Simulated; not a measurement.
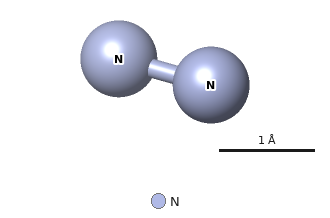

*The input geometry (ball-and-stick view, seen at a tilt).*

Run report: N2, geometry relaxation

The run: geometry relaxation of N2. Method and program: RKS PBE0-D4/def2-TZVP.

The input
```yaml
crystal:
  periodic: [false, false, false]
  atoms:
    - {symbol: N, position_ang: [-0.390243, -0.088045, -2.623518]}
    - {symbol: N, position_ang: [-0.504218, -0.056983, -3.706364]}
basis:
  gaussian: {orbitals: def2-TZVP}
hamiltonian: {xc: pbe0, dispersion: d4}
relax: {f_tol: 0.005, max_steps: 200}
```

Hardware: 4 threads of Intel Xeon @ 2.50GHz, 15 GiB of memory available, shared host.

Launch command:
```bash
dft run in.yaml --threads 4 --pin off --events-out ev --progress --plain --max-ram 9574MiB
```

Output
```
Functional definition: PBE0
  name "PBE0"
  cite "Adamo & Barone, J. Chem. Phys. 110, 6158 (1999) doi:10.1063/1.478522"
  cite "Perdew, Burke & Ernzerhof, Phys. Rev. Lett. 77, 3865 (1996) doi:10.1103/PhysRevLett.77.3865"
  parent pbe
  parameter a = 0.25
  parameter kappa = 0.804
  parameter beta = 0.06672455060314922
  exchange = (1 - a)*pbe_x(kappa = kappa, mu = beta*pi^2/3) + a*exact_x
  correlation = pbe_c(beta = beta)
310 factors; their error is unknown
mean field evaluation 1: about -2977.2097 eV, gradient 2.3e1 eV
mean field evaluation 2: about -2977.7434 eV, gradient 1.5e1 eV
mean field evaluation 4: about -2978.1695 eV, gradient 6.8e-2 eV
mean field evaluation 8: about -2978.1854 eV, gradient 3.4e-3 eV
mean field -2978.18540326 eV, -109.4462948832 hartree, gradient 4.0e-6 eV, S^2 0.000000; 0 other end points of the search recorded, 0 dependent functions left out
the calculation of the forces begins
reference -2978.18541898 eV, -109.4462954609 hartree; 7, 7 occupied and 55, 55 virtual orbitals, 310 factors
relax step   1: F+E_penalty+E_count = -2978.19339252 eV  Δ(F+E_penalty+E_count) = +0.000e0 eV  max|allowed force component| = 3.300e-2 eV/Å  Δτ_max = 0.0000 Å  (22 SCF iters, accepted)
these checks for a lower state are left out or cut short: starts, cluster_reference, orbital_swaps, neighbouring_geometries, increment
310 factors; their error is unknown
mean field evaluation 16: about -2978.1853 eV, gradient 2.5e-1 eV
mean field -2978.18540661 eV, -109.4462950063 hartree, gradient 4.7e-6 eV, S^2 0.000000; 0 other end points of the search recorded, 0 dependent functions left out
the calculation of the forces begins
reference -2978.18542233 eV, -109.4462955840 hartree; 7, 7 occupied and 55, 55 virtual orbitals, 310 factors
relax step   2: F+E_penalty+E_count = -2978.19339586 eV  Δ(F+E_penalty+E_count) = -3.344e-6 eV  max|allowed force component| = 6.136e-3 eV/Å  Δτ_max = 0.0001 Å  (28 SCF iters, accepted)
these checks for a lower state are left out or cut short: starts, cluster_reference, orbital_swaps, neighbouring_geometries, increment
310 factors; their error is unknown
mean field -2978.18540673 eV, -109.4462950107 hartree, gradient 4.7e-6 eV, S^2 0.000000; 0 other end points of the search recorded, 0 dependent functions left out
the calculation of the forces begins
reference -2978.18542245 eV, -109.4462955884 hartree; 7, 7 occupied and 55, 55 virtual orbitals, 310 factors
relax step   3: F+E_penalty+E_count = -2978.19339598 eV  Δ(F+E_penalty+E_count) = -1.199e-7 eV  max|allowed force component| = 3.014e-6 eV/Å  Δτ_max = 0.0000 Å  (28 SCF iters, accepted)
310 factors; their error is unknown
mean field evaluation 32: about -2978.1853 eV, gradient 2.5e-1 eV
```

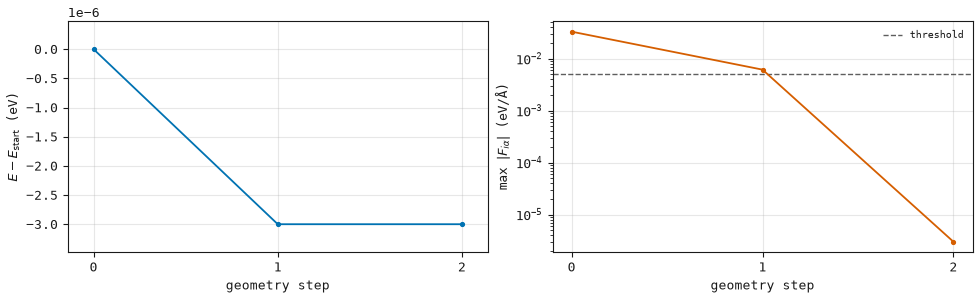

*Progress of the relaxation, step by step (the first geometry is step 0 here and step 1 in the log).*

After 2 geometry steps the energy has fallen by next to nothing (0.0 eV). Largest force component: 0.033 eV/Å at the start, under 0.0001 eV/Å at the end. The atoms keep their places after the best rigid fit (all moves are under 0.005 Å).

```
mean field -2978.18540673 eV, -109.4462950107 hartree, gradient 4.7e-6 eV, S^2 0.000000; 1 other end points of the search recorded, 0 dependent functions left out
the calculation of the forces begins
reference -2978.18542245 eV, -109.4462955884 hartree; 7, 7 occupied and 55, 55 virtual orbitals, 310 factors
Total energy: -2978.19341170 eV, -109.4465891880 hartree
Atom 0 at    -0.390232    -0.088048    -2.623414 Å, force    -0.000000     0.000000    -0.000003 eV/Å
Atom 1 at    -0.504229    -0.056980    -3.706468 Å, force     0.000000    -0.000000     0.000003 eV/Å
Dipole moment:     0.000000     0.000000    -0.000000 e Å
```

Trajectory as extended XYZ (Å, eV, eV/Å), 3 frames, from step=1 to step=3
```
2
Properties=species:S:1:pos:R:3:forces:R:3 step=1 energy=-2978.19339
N    -0.3902   -0.0880   -2.6235    0.0035  -0.0009   0.0330
N    -0.5042   -0.0570   -3.7064   -0.0035   0.0009  -0.0330
2
Properties=species:S:1:pos:R:3:forces:R:3 step=2 energy=-2978.19340
N    -0.3902   -0.0880   -2.6234   -0.0006   0.0002  -0.0061
N    -0.5042   -0.0570   -3.7065    0.0006  -0.0002   0.0061
2
Properties=species:S:1:pos:R:3:forces:R:3 step=3 energy=-2978.19340
N    -0.3902   -0.0880   -2.6234    0.0000   0.0000   0.0000
N    -0.5042   -0.0570   -3.7065    0.0000   0.0000   0.0000
```

Key numbers

| quantity | value |
| --- | --- |
| outcome | converged |
| total energy | −2978.1934 eV |
| mean-field energy | −2978.1854 eV |
| dispersion energy | −0.0080 eV |
| SCF solution under orbital rotations | stable |
| largest force (length of the vector) at the end | under 0.001 eV/Å |
| dipole moment | 0.00 D |
| wall time | 0.75 s (CPU time 2 s) |
| peak memory | 0.49 GiB |
